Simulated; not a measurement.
# Atoms in LaHg

LaHg, orthorhombic, space group Pmma (No. 51), with a = 5.286 Å, b = 3.712 Å and c = 5.591 Å. Cell and atoms were relaxed with PBEsol.

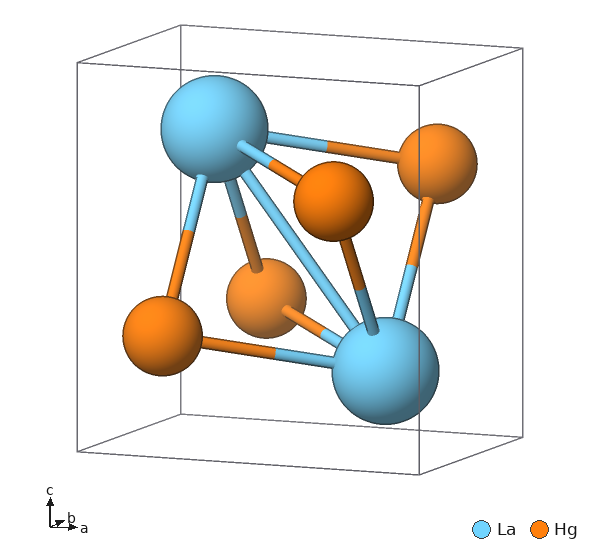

The picture shows more atoms than one cell owns: a corner is shared by eight cells, an edge by four and a face by two. That gives:

```
element      place  drawn  share of each  atoms
     La     inside      2              1      2
     Hg  on a face      4            1/2      2
```

So the cell holds 2 La and 2 Hg, which is two formula units of LaHg.

Its volume is 109.70 Å³ and the atoms in it weigh 678.99 u, so the density is 678.99 × 1.6605 / 109.70 = 10.28 g/cm³.

Cost of the run (cell relaxation, PBEsol, LaHg, 4 atoms, k-mesh 12×8×8, cutoff 420 eV): 98 s of wall time on 4 threads of AMD EPYC 9R14 (Zen 4), shared host.
